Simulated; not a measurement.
# Spin waves in GdCd

GdCd in the cubic space group Pm3̄m, with a = 3.760 Å. Magnons computed with PBEsol with a Hubbard term (U − J = 6.0 eV on Gd, a chosen value on which the result depends), from exchange couplings between the atomic moments.

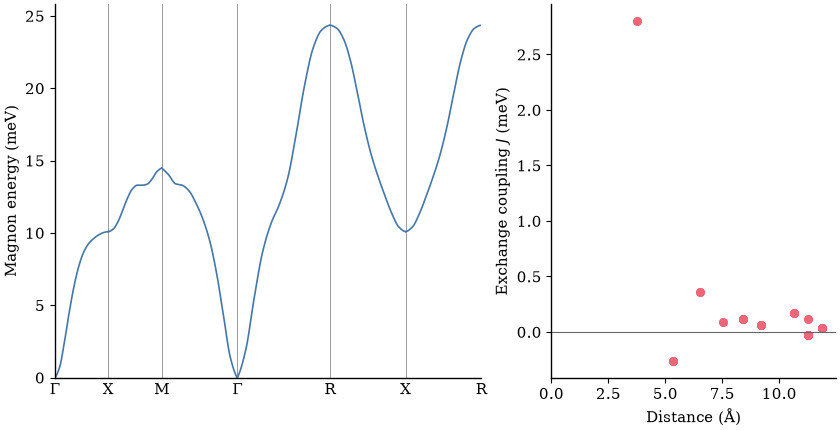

The order computed is ferromagnetic, with moments of 7.34 μB on Gd. It is the lowest of the few orders that were tried for this material, which needn't be the order found in nature. The one branch reaches up to 24.4 meV, at R. The right-hand panel shows the strongest couplings. The largest, 2.8 meV between Gd atoms 3.76 Å apart, favours parallel moments. Energies are minus the sum of J e·e′ over all pairs, each counted twice, with unit vectors e. Spin–orbit coupling, which would open a small gap at Γ, and the damping by electron–hole excitations are left out. In a metal that damping can wash out the upper part of the spectrum.

The structure is taken as given: this run doesn't tell whether it is the form that the compound takes at room conditions.

Cost of the run (SCF, exchange couplings and bands, from a saved state, PBEsol+U, spin-polarised, GdCd, 2 atoms, k-mesh 10×10×10, cutoff 420 eV): 4.9 min of wall time on 2 threads of Arm Neoverse V2, shared host. The earlier runs whose files it reads are not counted.
